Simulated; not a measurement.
# MoS2 sheet: optical absorption, part 2 of 2

Wanted: the polarisability per area and the absorbance of a MoS2 sheet.

DFT, PBE, plane-wave PAW, default files, scalar-relativistic, independent-particle optical response without local fields.

So far: The starting structure; Relaxation.

## (3) Ground state and bands

First the ground state: is it a metal or has it a gap?

This step: DFT, PBE, plane-wave PAW, default files, scalar-relativistic, ground state.

The cell differs from the one that the last finished run ended in (c 29.962 → 18.130 Å).

The input, input.yaml:

```yaml
crystal:
  lattice:
    - [3.1847409904, 0.0, 0.0]
    - [1.5923704952, 2.7580666022, 0.0]
    - [0.0, 0.0, 18.13]
  atoms:
    - { symbol: Mo, position: [0.6666666667, 0.6666666667, 0.4999990922] }
    - { symbol: S, position: [0.0, 0.0, 0.4138043917] }
    - { symbol: S, position: [0.0, 0.0, 0.5861956083] }
kpoints:
  mp_grid: { grid: [8, 8, 1] }
  band_path:
    path:
      - [0.0, 0.0, 0.0]
      - [0.0, -0.5, 0.0]
      - [0.33333333, -0.33333333, 0.0]
      - [0.0, 0.0, 0.0]
    npoints: 20
scf:
  occupations: { method: fermi_dirac, width: 0.05 }
  n_extra_bands: 7
hamiltonian:
  xc: pbe
  pseudopotentials: { kind: paw }
output:
  forces: true
  stress: true
  populations: true
  write_bands: true
  write_density: true
  write_potential: true
  elf: true
  volumetric_format: npy
```

Started as:

```sh
$ dft run input.yaml --threads 4 --pin off --max-ram 8192MiB --backend cpu --events-out ev --progress --plain --runs-dir out
```

Numbers of over 12 decimals in the logs are rounded to 6 here.

What it wrote:

```text
Warning: the atoms were moved onto the symmetric positions of the space group found under crystal.symmetry.tolerance 1.0e-5 (fractional; no operation is sought that the atoms, as they stand in a round, miss by more than twice it, and no atom is moved by as much as it), and the run uses the moved positions. Before a round's move an operation carried an atom to 2.19e-5 Å from where it should land, the largest such dist [...]
[...]
Crystal: 3 atoms, lattice volume = 159.249 Å³
Basis set: ecut = 420 eV, 3121 PW (Γ), exchange–correlation on 48×48×250 points (8 copies of the dense FFT grid, shifted against one another)
Bands: 20, of which v1, the nominal top of the filled ones, is band 13 counted from 1 (12 counted from 0)
Symmetry: 12 space group operations
[...]
k-points: 10 of 64 (time reversal used)
[...]
SCF iter   1: F=—  HF=-6762.807311 eV  |F-HF|=—  |Δ(HF+E_count)|=         —  Δρ=3.16e-3  dr2=4.70e-3  ethr=1.77e-3  ⟨swp⟩=9.5  Hψ=1392  notcnv=0
[...]
SCF iter   9: F=-6762.815803 eV  HF=-6762.815803 eV  |F-HF|=8.91e-11  |Δ(HF+E_count)|=   1.18e-8  Δρ=8.38e-8  dr2=1.03e-11  ethr=2.63e-11  ⟨swp⟩=9.7  Hψ=1345  notcnv=0
SCF 1 converged in 9 iterations: F = -6762.815803 eV  dr2 = 1.03e-11
[...]
NSCF: frozen V_eff on 61 k-points
SCF converged after 9 iterations
an eigenvalue changed by more than its tolerance at an iteration that met the thresholds in force, so the SCF went on 1 time: the last check found none over its tolerance
Free energy (F): -6762.815803 eV
[...]
Internal energy: -6762.815803 eV  (E = F + TS)
E sigma→0 (E₀):  -6762.815803 eV
Fermi energy:    0.386683 eV
[...]
--- Forces (eV/Å), atoms counted from 1 ---
  atom   1  Mo     0.00000000     0.00000000     0.00000000
  atom   2  S     -0.00000000     0.00000000     0.00084437
  atom   3  S     -0.00000000     0.00000000    -0.00084437
  max |Σ_I F_I| component: 1.62e-16 eV/Å
--- Stress (GPa, compression-positive) ---
       -0.003036       0.000000      -0.000000
       -0.000000      -0.003036      -0.000000
       -0.000000      -0.000000      -0.002641
  P = ⅓ Tr σ = -0.0029 GPa (-0.029 kbar)
--- Band table (eV; the first three rows and the last of 10) ---
  k-point 0: bands = [... 9 lower, -2.2625, -2.0018, -2.0018, -0.4974, 2.2561, 2.2561, 2.5038, 2.5038, ... 3 higher]
  k-point 1: bands = [... 9 lower, -2.8709, -2.3396, -1.5671, -0.6356, 1.9941, 2.0534, 2.2642, 2.6252, ... 3 higher]
  k-point 2: bands = [... 9 lower, -2.9762, -2.2845, -1.8138, -1.2128, 1.6720, 1.8530, 2.3934, 3.2689, ... 3 higher]
  k-point 9: bands = [... 9 lower, -3.7094, -3.4746, -2.5124, -0.6454, 1.3373, 2.6601, 2.8576, 4.2150, ... 3 higher]
--- Löwdin populations: 3 sites ---
  site symbol       q [e]
     0     Mo     13.6627
     1      S      6.0673
     2      S      6.0673
  spilling = 0.007792 (of n_electrons = 26.000000)
```

The job ended after 1.9 s (4 threads of Intel Xeon Platinum 8488C (Sapphire Rapids), shared host; peak memory 0.59 GiB).

Numbers from this step:

* free energy: -6762.8158 eV
* Fermi energy: 0.3867 eV
* gap by band count: 1.835 eV
* electrons: 26
* symmetry operations: 12
* gap on the path: 1.656 eV
* least direct gap on the path: 1.675 eV

There is a gap, 1.66 eV on the path, so no carriers' term is needed.

The electronic bands at the labelled points (eV, zero at the Fermi level; v1 is the highest filled band, c1 the lowest empty one):

```
point     v4     v3     v2     v1    c1    c2    c3    c4
    Γ  -2.65  -2.39  -2.39  -0.88  1.87  1.87  2.12  2.12
    M  -4.04  -2.75  -1.86  -1.51  1.35  1.86  2.97  3.41
    K  -4.43  -3.75  -3.02  -0.90  0.77  2.18  2.64  3.96
    Γ  -2.65  -2.39  -2.39  -0.88  1.87  1.87  2.12  2.12
```

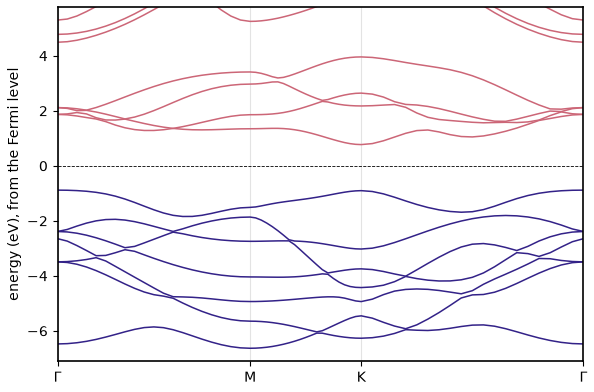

Electronic bands along the path; lines of filled and empty bands in two colours.

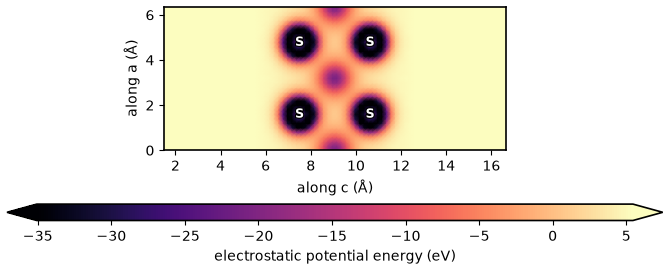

Electrostatic potential energy in the ca plane at fractional y = 1.000, with atoms of S within 0.2 Å of it. With pseudopotentials it is smooth inside the atoms' cores, unlike the true potential. The map starts off the cell's origin, so that atoms lie inside it. The far vacuum is left out of the map.

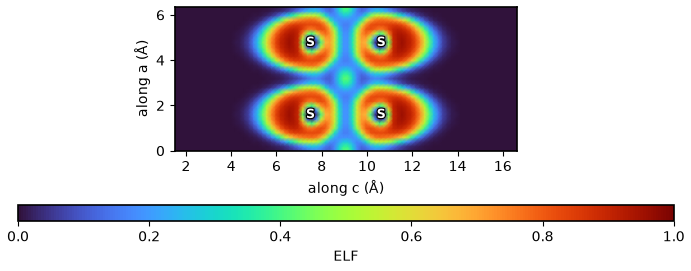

ELF in the ca plane at fractional y = 1.000, with atoms of S within 0.2 Å of it. It is the smooth field of the valence electrons, not physical close to the nuclei. The map starts off the cell's origin, so that atoms lie inside it. The far vacuum is left out of the map.

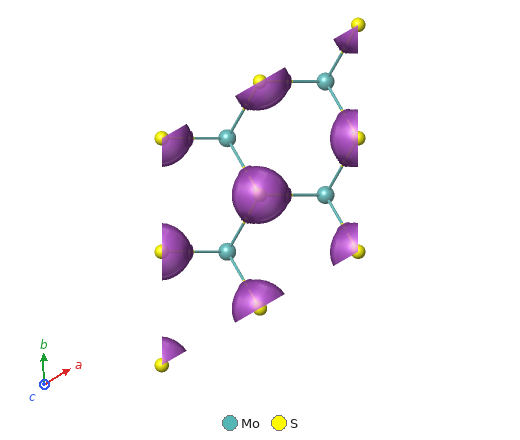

Surface of ELF = 0.85. 2×2×1 cells are drawn. Bonds to atoms that aren't drawn are left out.

## (4) Spectrum

The spectrum is a sum over vertical transitions between filled and empty bands at the fixed density, so many empty bands are needed.

This step: DFT, PBE, plane-wave PAW, default files, scalar-relativistic, independent-particle optical response without local fields.

input.yaml, the sections that differ from step 3:

```yaml
kpoints:
  mp_grid: { grid: [8, 8, 1] }
scf:
  occupations: { method: fixed }
output:
  optics:
    e_range: [0, 15]
    de: 0.05
    sigma: 0.2
    nscf_kmesh: { grid: [21, 21, 1] }
    bands: { spectra_wanted_up_to: 15 }
# crystal, hamiltonian: as in step 3
```

What it wrote:

```text
[...]
Crystal: 3 atoms, lattice volume = 159.249 Å³
Basis set: ecut = 420 eV, 3121 PW (Γ)
Bands: 17, of which v1, the nominal top of the filled ones, is band 13 counted from 1 (12 counted from 0)
Symmetry: 12 space group operations
[...]
k-points: 10 of 64 (time reversal used)
[...]
SCF iter   1: F=—  HF=-6762.808028 eV  |F-HF|=—  |Δ(HF+E_count)|=         —  Δρ=3.15e-3  dr2=4.88e-3  ethr=1.77e-3  ⟨swp⟩=6.1  Hψ=906  notcnv=0  defer=15
[...]
SCF iter   9: F=-6762.815967 eV  HF=-6762.815967 eV  |F-HF|=1.27e-11  |Δ(HF+E_count)|=   2.15e-9  Δρ=7.47e-8  dr2=5.32e-12  ethr=1.00e-12  ⟨swp⟩=5.5  Hψ=979  notcnv=0
SCF 1 converged in 9 iterations: F = -6762.815967 eV  dr2 = 5.32e-12
[...]
output.optics: what the bands over the 49 summed would add to eps1, eps2 and the energy-loss function is held between a lower and an upper bound (8 Lanczos steps). eps1, eps2 and their loss function (loss_summed_bands) are given on every row as the summed bands alone make them. Along an axis, on a row where the two bounds hold the loss function to about 1 % of the greater of itself and 0.5 % of |1/eps|, its cell (loss_completed) is given, with the completed eps1 and eps2 that it is formed of (a cell that is left empty reads nan in the table and null in the record). The two bounds hold it so along every axis on all 301 rows up to 15.000 eV. [rest of the remark cut]
SCF converged after 9 iterations
Free energy (F): -6762.815967 eV
[...]
Internal energy: -6762.815967 eV  (E = F + TS)
E sigma→0 (E₀):  -6762.815967 eV
Fermi energy:    -0.497374 eV
[...]
--- Band table (eV; the first three rows and the last of 10) ---
  k-point 0: bands = [... 9 lower, -2.2625, -2.0018, -2.0018, -0.4974, 2.2561, 2.2561, 2.5038, 2.5038]
  k-point 1: bands = [... 9 lower, -2.8709, -2.3396, -1.5671, -0.6355, 1.9941, 2.0535, 2.2642, 2.6252]
  k-point 2: bands = [... 9 lower, -2.9762, -2.2844, -1.8138, -1.2128, 1.6720, 1.8530, 2.3935, 3.2690]
  k-point 9: bands = [... 9 lower, -3.7093, -3.4746, -2.5124, -0.6453, 1.3374, 2.6602, 2.8576, 4.2151]
```

The job ended after 14 s (4 threads; peak memory 1 GiB; 55 s of CPU time).

Read-outs, printed or worked out from the files:

| Property | Result |
| --- | --- |
| static polarisability along x | 7.347 Å |
| onset (0.5 % absorbance, or the direct gap if higher) | 1.675 eV |
| strongest absorbance peak | 2.831 eV |
| peak absorbance | 25.59 % |
| least direct gap on the mesh | 1.675 eV |
| bands summed | 49 |
| spectra valid up to | 20.20 eV |
| program's estimate of the k-sum error in Im epsilon | 0.62 % |
| electrons in the f-sum | 19.78 |

The absorbance of the free sheet, E ∥ x or y has structure finer than the step of the table below, so its rows give means over 1 eV, whole bins alone (the curve runs from 0 to 15 eV). Peaks (eV: height): 2.9: 25.5, 4.3: 17.6, 10.8: 17.6.

Table of absorbance of the free sheet, E ∥ x or y by photon energy; means over each step:

```
photon energy (eV)  absorbance of the free sheet, E ∥ x or y (%)
                 1                                        0.0332
                 2                                          4.68
                 3                                          18.3
                 4                                          15.9
                 5                                          14.7
                 6                                          13.9
                 7                                          9.03
                 8                                          5.74
                 9                                          7.54
                10                                          12.4
                11                                          15.7
                12                                          12.2
                13                                          10.2
                14                                          8.87
```

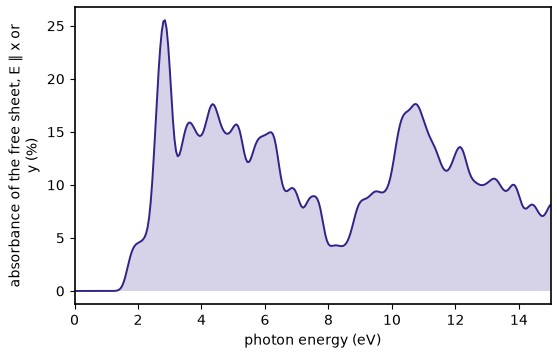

Absorbance of the free sheet, E ∥ x or y, plotted against photon energy.

The Im polarisability per area, E ∥ x or y has structure finer than the step of the table below, so its rows give means over 1 eV, whole bins alone (the curve runs from 0 to 15 eV). Peaks (eV: height): 2.8: 19.8.

Table of Im polarisability per area, E ∥ x or y by photon energy; means over each step:

```
photon energy (eV)  Im polarisability per area, E ∥ x or y (Å)
                 1                                      0.0363
                 2                                        3.73
                 3                                        12.5
                 4                                        7.52
                 5                                        5.53
                 6                                        4.26
                 7                                        2.25
                 8                                        1.22
                 9                                        1.42
                10                                        2.24
                11                                        2.70
                12                                        1.84
                13                                        1.39
                14                                        1.10
```

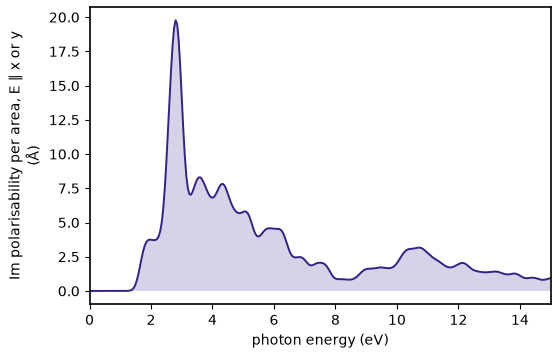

Im polarisability per area, E ∥ x or y against photon energy.

Table of Re polarisability per area, E ∥ x or y by photon energy:

```
photon energy (eV)  Re polarisability per area, E ∥ x or y (Å)
                 0                                        7.35
                 1                                        8.26
                 2                                        10.8
                 3                                       -2.51
                 4                                       0.733
                 5                                       -1.09
                 6                                       -1.52
                 7                                       -1.96
                 8                                       -1.32
                 9                                       0.183
                10                                       0.740
                11                                       -1.27
                12                                       -1.02
                13                                       -1.19
                14                                       -1.43
                15                                       -1.14
```

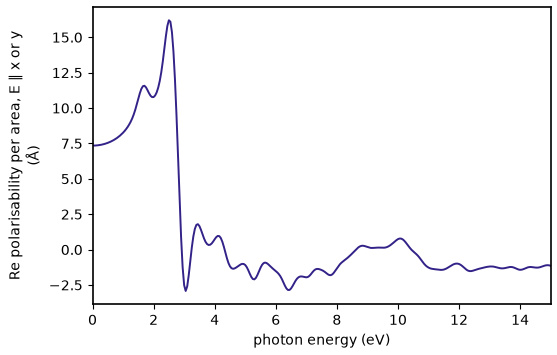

Re polarisability per area, E ∥ x or y against photon energy.

## (5) Static response with local fields

A static field by perturbation theory: the induced potential is included, and the Born charges come with it.

This step: DFT, PBE, plane-wave PAW, default files, scalar-relativistic, static field response by perturbation theory with local fields.

input.yaml, the sections that differ from step 4:

```yaml
crystal:
  lattice:
    - [3.1847409904, 0.0, 0.0]
    - [1.5923704952, 2.7580666022, 0.0]
    - [0.0, 0.0, 18.13]
  atoms:
    - { symbol: Mo, position: [0.6666666667, 0.6666666667, 0.4999990922] }
    - { symbol: S, position: [0.0, 0.0, 0.4138043917] }
    - { symbol: S, position: [0.0, 0.0, 0.5861956083] }
  periodic: [true, true, false]
dielectric: {}
# kpoints, scf, hamiltonian: as in step 4
# output: removed
```

What it wrote:

```text
[...]
Warning: crystal.symmetry: narrowed to the stabiliser of the run's FFT grids — unitary ops 12 → 6. A dielectric: run reduces its k-points by its symmetry operations and, unless it solves one direction alone, fills in the field directions that it does not solve by them, which is exact only for operations that map its FFT grids onto themselves: under any other, a row that it fills in would bear another direction's share of the grids' error, or an atom's Born charges a like atom's. Excluded: 6 operations. The run can therefore solve more perturbations, solve them on more k-points, or both, and cost more. [rest of the remark cut]
[...]
Crystal: 3 atoms, lattice volume = 263.959 Å³
Basis set: ecut = 420 eV, 5237 PW (Γ), exchange–correlation on 48×48×432 points (8 copies of the dense FFT grid, shifted against one another)
Bands: 17, of which v1, the nominal top of the filled ones, is band 13 counted from 1 (12 counted from 0)
Symmetry: 12 space group operations
k-points: 21 of 64 (irreducible under 2 space group operations, time reversal used)
[...]
SCF iter   1: F=—  HF=-6762.806025 eV  |F-HF|=—  |Δ(HF+E_count)|=         —  Δρ=2.42e-3  dr2=4.71e-3  ethr=1.77e-3  ⟨swp⟩=7.6  Hψ=2422  notcnv=0  defer=38
[...]
SCF iter  10: F=-6762.815802 eV  HF=-6762.815802 eV  |F-HF|=1.73e-11  |Δ(HF+E_count)|=   2.34e-9  Δρ=1.34e-7  dr2=2.74e-11  ethr=1.00e-12  ⟨swp⟩=11.4  Hψ=2241  notcnv=0
SCF 1 converged in 10 iterations: F = -6762.815802 eV  dr2 = 2.74e-11
[...]
DFPT response loops at Γ: preconditioner auto → none (the input reference at scf.mixing.eps_inf says where Resta's filter doesn't serve); β = 0.50; Broyden in place of MSR1
── the response to a field inside a basis, on 10×10×1 k-points: an SCF that follows is theirs, and a resumed run solves both again ──
Bands: 14, of which v1, the nominal top of the filled ones, is band 13 counted from 1 (12 counted from 0)
k-points: 30
[...]
Eigensolver: Dense (30 Hₖ)
SCF iter   1: F=—  HF=-6762.809877 eV  |F-HF|=—  |Δ(HF+E_count)|=         —  Δρ=8.91e-5  dr2=3.73e-6  ethr=1.00e-1
[...]
SCF iter   4: F=-6762.809880 eV  HF=-6762.809880 eV  |F-HF|=2.78e-8  |Δ(HF+E_count)|=   9.94e-8  Δρ=3.24e-6  dr2=3.99e-8  ethr=2.89e-9
SCF 1 converged in 4 iterations: F = -6762.809880 eV  dr2 = 3.99e-8
[...]
SCF converged after 10 iterations
Free energy (F): -6762.815802 eV
[...]
Internal energy: -6762.815802 eV  (E = F + TS)
E sigma→0 (E₀):  -6762.815802 eV
Fermi energy:    -5.940870 eV
[...]
--- Band table (eV; the first three rows and the last of 21) ---
  k-point 0: bands = [... 9 lower, -7.7060, -7.4453, -7.4453, -5.9409, -3.1873, -3.1873, -2.9397, -2.9397]
  k-point 1: bands = [... 9 lower, -8.3144, -7.7831, -7.0106, -6.0790, -3.4494, -3.3900, -3.1793, -2.8183]
  k-point 2: bands = [... 9 lower, -8.4197, -7.7279, -7.2573, -6.6563, -3.7715, -3.5905, -3.0500, -2.1745]
  k-point 20: bands = [... 9 lower, -9.1565, -8.8396, -7.5654, -6.4619, -3.7762, -3.1356, -2.8460, -1.3670]
--- Dielectric response (ions clamped): 3 representative field directions + reference, inside a basis on a mesh of 100 k-points (Σ response iterations 15) ---
  ε∞ (high-frequency dielectric tensor):
        3.899337     0.000000     0.000000
        0.000000     3.899337     0.000000
        0.000000     0.000000     1.169407
  α∞ (the layer's polarisability for a field applied outside it; Å, Gaussian; ε∞ is over the cell's 30.051 Å):
        6.933403     0.000000     0.000000
        0.000000     6.933403     0.000000
        0.000000     0.000000     0.405116
  Born effective charges Z* (e; rows j = field, columns β = displacement):
    site 0:
        -0.99664   -0.00000    0.00000
         0.00000   -0.99664    0.00000
         0.00000    0.00000   -0.07034
    site 1:
         0.49832    0.00000   -0.00000
        -0.00000    0.49832    0.00000
        -0.00000    0.00000    0.03517
    site 2:
         0.49832    0.00000    0.00000
        -0.00000    0.49832   -0.00000
        -0.00000   -0.00000    0.03517
  Z* charge neutrality: 1.453e-3 e pre-enforcement
  solved inside a basis spanned on kpoints, on 10×10×1 k-points transformed towards the longest dipole: ε∞ is read to err by 1.3e-2, Z* by 1.5e-2 e (field_mesh: kpoints solves on kpoints); Z* is corrected for what the basis lacks
```

The job ended after 18 s (4 threads; peak memory 1 GiB; 63 s of CPU time).

Read-outs, printed or worked out from the files:

| Quantity | Value |
| --- | --- |
| static polarisability along x | 6.933 Å |

Polarisability per area with local fields (Å):

```
6.93 0.00 0.00
0.00 6.93 0.00
0.00 0.00 0.41
```

Diagonal elements. Born, by row:

```
atom  Z*xx (e)  Z*yy (e)  Z*zz (e)
 Mo1    -0.997    -0.997     -0.07
  S2     0.498     0.498     0.035
  S3     0.498     0.498     0.035
```

The principal values of the polarisability per area with local fields are 0.41, 6.93 and 6.93 Å.

## (6) Outcome

| Item | Value |
| --- | --- |
| gap on the path | 1.66 eV |
| least direct gap on the path | 1.67 eV |
| static polarisability along x | 7.35 Å |
| onset (0.5 % absorbance, or the direct gap if higher) | 1.67 eV |
| strongest absorbance peak | 2.83 eV |
| peak absorbance | 25.6 % |
| static polarisability along x (static response with local fields) | 6.93 Å |

At this level (PBE, independent particles) the MoS2 sheet has a static in-plane polarisability of 7.35 Å (6.93 Å with local fields) and absorbs 5.4 % of green light at normal incidence. The gap on the path, 1.66 eV, is indirect by a hair: the least direct gap lies 19 meV higher. Lines 0.2 eV wide carry a tail of absorption under the direct gap, past the threshold already at 1.50 eV. In the base run the highest peak of the absorbance is 25.6 % of normally incident light, at 2.83 eV (E ∥ x, up to 15 eV). With local fields and the functional's kernel the static response is 6.93 against 7.35 for independent particles (-6 %). In the base spectrum excitons and phonon-assisted transitions are missing, and so are local fields; PBE gaps are as a rule too small, which pulls the onset down and the polarisability up. In the base run ε includes the program's bounded estimate of what the bands above those summed add. In the base run the cell is 18.1 Å high, and the in-plane polarisability is (ε − 1) times that height over 4π; a run in another cell uses its own height.

[Logs are printed without paths, hosts, clocks, repeated set-up lines and the standing remarks that a program may print on its own settings, such as how far it seeks lower states.]

[Hosts, paths, dates, database ids (printed as entryN), source tags and the programs' standing remarks are cut or masked in the printed files.]
